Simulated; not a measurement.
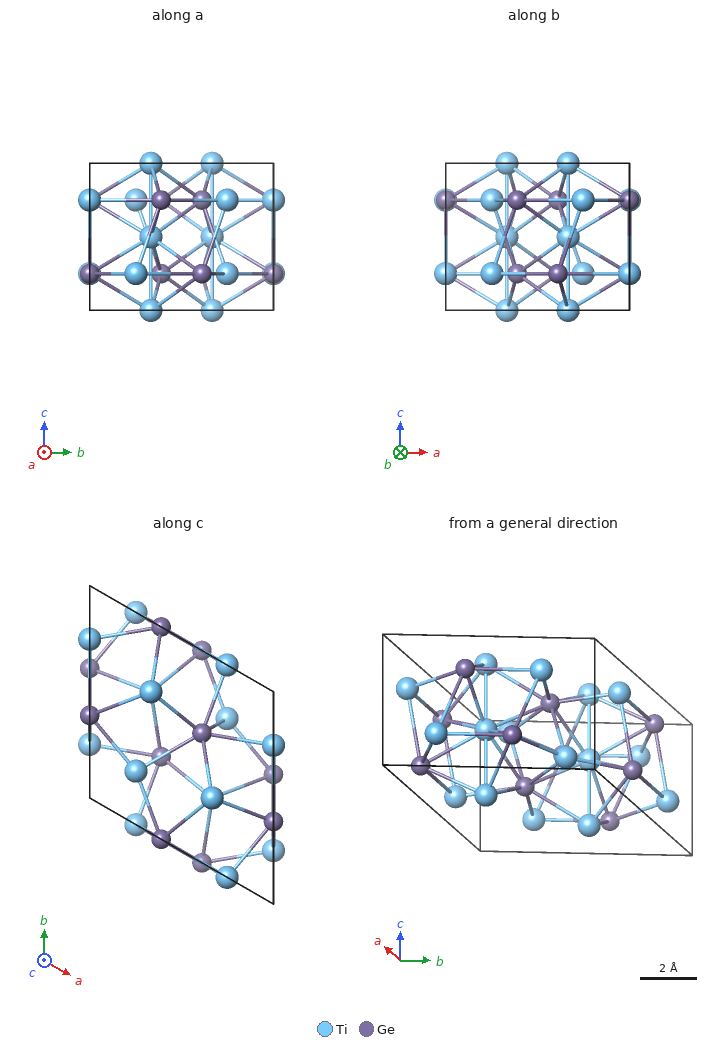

Ball-and-stick drawing of the structure, looking along the a axis, along the b axis, along the c axis and from a general direction. The lines enclose the conventional unit cell; boundary atoms appear with their images.

Contacts drawn as bonds: Ge–Ti up to 3.29 Å, Ti–Ti up to 2.94 Å (cut-off distances).

What composition does the cell have?

Ti$_{5}$Ge$_{3}$. The cell holds 10 Ti, 6 Ge, counting shared atoms by their share.

Which Bravais lattice does it have?

Primitive hexagonal.

How far does the bonding extend?

The bonds build a three-dimensional framework.

Starting structure: a structure as deposited in the Crystallography Open Database. The cell was then strained or its atoms displaced on purpose. The atoms were relaxed in a fixed cell with the program, DFT, PBE, plane-wave PAW, scalar-relativistic, frozen cores.

Time and hardware: the run behind this (16 atoms in its input) needed 43 s of wall time on 4 threads of Intel Xeon Platinum 8488C (Sapphire Rapids), with a peak memory of 1.6 GiB. The host was shared, and the program was a development build.
